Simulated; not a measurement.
## Single-point calculation of GaN

- system: GaN (P6₃mc, 8 atoms in the cell)
- method: DFT, PBE, plane waves, PAW, PAW set soft_1, no spin polarisation

The structure derives from an entry of the Crystallography Open Database.

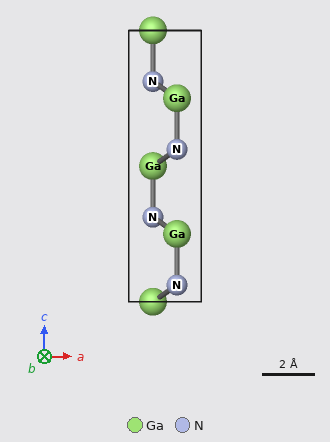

**Figure 1.** The input geometry (ball-and-stick view of the reduced cell, along the b axis). An atom can appear more than once, as a periodic image. Near neighbours in the periodic cell (some may lie outside the picture): Ga has 4 N at 1.97 to 1.98 Å; N has 4 Ga at 1.97 to 1.98 Å.

Input:
```yaml
crystal:
  lattice:
    - [-3.2185392719, 0.0, 0.0]
    - [-1.6092696359, -2.7873367726, 0.0]
    - [0.0, 0.0, 10.4867557369]
  atoms:
    - { symbol: Ga, position: [0.3333333333, 0.3333333333, 0.4995683201] }
    - { symbol: Ga, position: [0.3333333333, 0.3333333333, 0.9995683201] }
    - { symbol: Ga, position: [0.6666666667, 0.6666666667, 0.2495683201] }
    - { symbol: Ga, position: [0.6666666667, 0.6666666667, 0.7495683201] }
    - { symbol: "N", position: [0.3333333333, 0.3333333333, 0.1879316799] }
    - { symbol: "N", position: [0.3333333333, 0.3333333333, 0.6879316799] }
    - { symbol: "N", position: [0.6666666667, 0.6666666667, 0.4379316799] }
    - { symbol: "N", position: [0.6666666667, 0.6666666667, 0.9379316799] }
kpoints:
  mp_grid: { grid: [10, 10, 3] }
hamiltonian:
  xc: pbe
  pseudopotentials: { kind: paw, paw: { folder: soft_1 } }
scf:
  occupations: { method: gaussian, width: 0.15 }
output:
  forces: true
  eigenvalues: true
  stress: true
```

Command:
```bash
dft run input.yaml --threads 2 --pin off --max-ram 4096MiB --backend cpu --events-out ev --progress --plain --runs-dir out
```

Log:
```
Engine: dft, aarch64-unknown-linux-gnu
Pseudopotentials: kind: paw
Pseudopotential: Ga, paw, valence charge 13, recommended cutoff 420 eV (normal), [file]
Pseudopotential: N, paw, valence charge 5, recommended cutoff 420 eV (normal), [file]
Functional definition: PBE
  parameter kappa = 0.804
  parameter beta = 0.06672455060314922
  exchange = pbe_x(kappa = kappa, mu = beta*pi^2/3)
  correlation = pbe_c(beta = beta)
Crystal: 8 atoms, lattice volume = 94.078 Å³
Basis set: ecut = 420 eV, 1895 PW (Γ), exchange–correlation on 48×48×144 points (8 copies of the dense FFT grid, shifted against one another)
Bands: 44, of which v1, the nominal top of the filled ones, is band 36 counted from 1 (35 counted from 0)
Symmetry: 24 space group operations
Space group: P63mc (ITA 186), of the structure as read, at distance tolerance 4.5e-5 Å
k-points: 28 of 300 (time reversal used)
Non-local potential: Ga, projectors of the file, l = 0: 2, l = 1: 2, l = 2: 3, l = 3: 1
Non-local potential: N, projectors of the file, l = 0: 2, l = 1: 2, l = 2: 1
PAW form: soft (Blöchl's): semilocal exchange-correlation on the pseudo side does not see the compensation charge
PAW one-centre angular grid: Ga, 590 points (default); XC on 64 Gauss nodes
PAW one-centre angular grid: N, 110 points (default); XC on 64 Gauss nodes
Initial density: superposition of atomic densities (chi_scale 0.1, normalization cell, long waves kept (reshape's long-wave potential 0.00 eV rms))
Initial wavefunctions: pseudopotential atomic-orbital guess
Functional: x = pbe(κ = 0.804, μ = 0.2195149727645171), c = pbe(β = 0.06672455060314922)
SCF iter   1: F=—  HF=-16674.301209 eV  |F-HF|=—  |Δ(HF+E_count)|=         —  Δρ=1.09e-1  dr2=9.70e0  ethr=3.10e-3  ⟨swp⟩=5.3  Hψ=4058  notcnv=0
preconditioner: auto → Resta (q_TF=auto, 2.609 Å⁻¹)  ε∞=4.8  [insulator: Δε(μ)=2.508 eV  Ē_g=16.667 eV  σ=0.150 eV  W_gap=1.00  n_scr=38 (ndim 8)  ℏωp=32.5 eV  f_vac=0.000  D(μ)=0.00/eV (n_scr^D=0)  ε∞_Penn≈4.8]
SCF iter   2: F=—  HF=-16671.889067 eV  |F-HF|=—  |Δ(HF+E_count)|=    2.41e0  Δρ=4.59e-2  dr2=1.05e0  ethr=3.10e-3  ⟨swp⟩=2.5  Hψ=2616  notcnv=0  defer=100
SCF iter   3: F=—  HF=-16671.720581 eV  |F-HF|=—  |Δ(HF+E_count)|=   1.68e-1  Δρ=1.79e-2  dr2=2.20e-1  ethr=1.45e-3  ⟨swp⟩=2.0  Hψ=1287  notcnv=0  defer=100
SCF iter   4: F=—  HF=-16671.694643 eV  |F-HF|=—  |Δ(HF+E_count)|=   2.59e-2  Δρ=3.27e-3  dr2=1.26e-2  ethr=3.05e-4  ⟨swp⟩=2.5  Hψ=2178  notcnv=0  defer=100
SCF iter   5: F=—  HF=-16671.691304 eV  |F-HF|=—  |Δ(HF+E_count)|=   3.34e-3  Δρ=2.74e-3  dr2=4.44e-3  ethr=1.75e-5  ⟨swp⟩=2.0  Hψ=2130  notcnv=0  defer=72
automatic band count: iteration 5 solves 43 bands in place of 44: the levels show a gap, and the empty bands left out lie too high to hold charge; the band table lists the bands solved (type scf.n_extra_bands for more)
SCF iter   6: F=—  HF=-16671.694432 eV  |F-HF|=—  |Δ(HF+E_count)|=   3.13e-3  Δρ=7.48e-4  dr2=3.92e-4  ethr=6.17e-6  ⟨swp⟩=2.7  Hψ=2257  notcnv=0  defer=72
SCF iter   7: F=—  HF=-16671.694757 eV  |F-HF|=—  |Δ(HF+E_count)|=   3.25e-4  Δρ=1.13e-4  dr2=1.37e-5  ethr=5.45e-7  ⟨swp⟩=2.0  Hψ=2067  notcnv=0  defer=72
SCF iter   8: F=—  HF=-16671.694787 eV  |F-HF|=—  |Δ(HF+E_count)|=   3.00e-5  Δρ=1.62e-5  dr2=2.07e-7  ethr=1.90e-8  ⟨swp⟩=2.0  Hψ=2203  notcnv=0  defer=72
SCF iter   9: F=-16671.694787 eV  HF=-16671.694787 eV  |F-HF|=5.85e-9  |Δ(HF+E_count)|=   3.22e-7  Δρ=2.39e-6  dr2=5.82e-9  ethr=1.39e-10  ⟨swp⟩=9.6  Hψ=5429  notcnv=0
SCF 1 converged in 9 iterations: F = -16671.694787 eV  dr2 = 5.82e-9
  greatest PAW one-centre occupation: 0.995 electrons in one spin orbital (limit 2), on the Ga atom at site 1 (counted from 0), in its partial waves of l = 2
SCF converged after 9 iterations
Free energy (F): -16671.694787 eV
Harris-Foulkes:  -16671.694787 eV  (|F-HF|=5.85e-9)
Internal energy: -16671.694787 eV  (E = F + TS)
E sigma→0 (E₀):  -16671.694787 eV
Fermi energy:    10.108476 eV
--- Per-component energies (eV) ---
  E_band       = -48.932557
  E_kinetic    = 959.181693
  E_local      = -5757.577370  (includes V_loc(G=0)·N_el)
  E_nonlocal   = -219.069949
  E_hartree    = 3617.300440
  E_xc         = -487.846950
  E_vxc        = -521.862485  (∫ρ·V_xc dr)
  E_paw        = -8498.141617  (= ΣΔE_a)
  E_vpaw       = -1744.210211  (= ΣTr[D̂ρ^β])
  E_aug_tail   = 0.003249  (compensation charges beyond the density's cutoff)
  E_ewald      = -6285.544283
  E_smearing   = -0.000000  (= −TS)
  E_closure    = 0.000000  (closes the sum)
  Σ components = -16671.694787   (vs F -16671.694787, Δ=0.00e0)
--- Forces (eV/Å), atoms counted from 1 ---
  atom   1  Ga    -0.00000000    -0.00000000    -0.00012374
  atom   2  Ga    -0.00000000    -0.00000000    -0.00012374
  atom   3  Ga     0.00000000     0.00000000    -0.00012374
  atom   4  Ga     0.00000000     0.00000000    -0.00012374
  atom   5  N      0.00000000     0.00000000     0.00012316
  atom   6  N      0.00000000     0.00000000     0.00012316
  atom   7  N     -0.00000000    -0.00000000     0.00012316
  atom   8  N     -0.00000000    -0.00000000     0.00012316
  max |Σ_I F_I| component: 2.36e-6 eV/Å
--- Stress (GPa, compression-positive) ---
        0.015044       0.000000      -0.000000
        0.000000       0.015044      -0.000000
       -0.000000      -0.000000       0.015838
  P = ⅓ Tr σ = 0.0153 GPa (0.153 kbar)
--- Band table (eV; the first three rows and the last of 28) ---
  k-point 0: bands = ["-6.4845", "-5.9730", "-5.9730", "-5.6807", "-4.2126", "-4.1985", "-4.1985", "-4.1799", "-4.1799", "-4.1799", "-4.1799", "-4.1434", "-4.1434", "-3.9712", "-3.9712", "-3.9182", "-3.9182", "-3.9182", "-3.9182", "-3.8816", "-3.8816", "-3.8435", "-3.8435", "-2.6265", "2.3922", "5.4570", "5.4570", "8.2532", "8.2532", "8.7380", "8.7380", "8.7380", "8.7380", "9.2117", "9.2483", "9.2483", "10.9592", "13.3074", "13.3074", "13.3146", "17.5640", "17.5640", "18.2711"]
  k-point 1: bands = ["-6.4089", "-6.2107", "-5.7939", "-5.7050", "-4.1972", "-4.1972", "-4.1917", "-4.1917", "-4.1877", "-4.1638", "-4.1638", "-4.1493", "-4.1493", "-4.0877", "-3.9629", "-3.9629", "-3.9423", "-3.9423", "-3.8979", "-3.8979", "-3.8856", "-3.8856", "-3.4058", "-2.8863", "2.8632", "4.0106", "6.9712", "8.3167", "8.3167", "8.3849", "8.4925", "8.4925", "8.9902", "8.9902", "9.1786", "9.1786", "11.6652", "12.6597", "13.3689", "13.4558", "17.6875", "18.0805", "18.1200"]
  k-point 2: bands = ["-6.3935", "-5.9176", "-5.9176", "-5.6591", "-4.2033", "-4.1855", "-4.1704", "-4.1704", "-4.1645", "-4.1637", "-4.1637", "-4.1325", "-4.1257", "-3.9786", "-3.9719", "-3.9614", "-3.9614", "-3.9185", "-3.9185", "-3.8960", "-3.8796", "-3.7469", "-3.7469", "-2.5590", "2.5294", "5.4272", "5.4272", "7.5480", "8.0561", "8.2336", "8.2336", "8.3952", "8.5882", "8.5882", "9.1174", "9.1619", "11.7446", "13.7600", "13.7600", "13.9112", "17.2176", "17.2176", "17.9868"]
  k-point 27: bands = ["-5.5862", "-5.5567", "-5.5479", "-5.5349", "-4.1798", "-4.1356", "-4.0859", "-4.0700", "-4.0579", "-4.0327", "-4.0214", "-4.0029", "-3.9679", "-3.9635", "-3.9594", "-3.9538", "-3.9289", "-3.9275", "-3.9183", "-3.9121", "-2.3963", "-2.3337", "-2.1500", "-2.0831", "3.2725", "3.4589", "3.5718", "3.8196", "4.5619", "4.8483", "5.9852", "6.3943", "6.5482", "7.1247", "7.2469", "7.6935", "14.8211", "15.3733", "15.5214", "16.1390", "16.4065", "16.8165", "17.1019"]
```

Summary:

- outcome: converged
- space group (tolerance 0.01 Å): P6₃mc (186)
- electrons treated: 72
- free energy: −16671.6948 eV
- Fermi energy: 10.108 eV
- gap on the k-point mesh: 1.71 eV
- pressure: 0.02 GPa
- largest force (length of the vector): under 0.001 eV/Å
- hardware: 2 threads of Arm Neoverse V2, 24 GiB of memory available, shared host
- wall time: 4.9 s (CPU time 9.6 s)
- peak memory: 0.36 GiB

Settings chosen away from the usual ones: scf.occupations.width set to 0.15 (from 0.05); basis.ecutwfc removed.
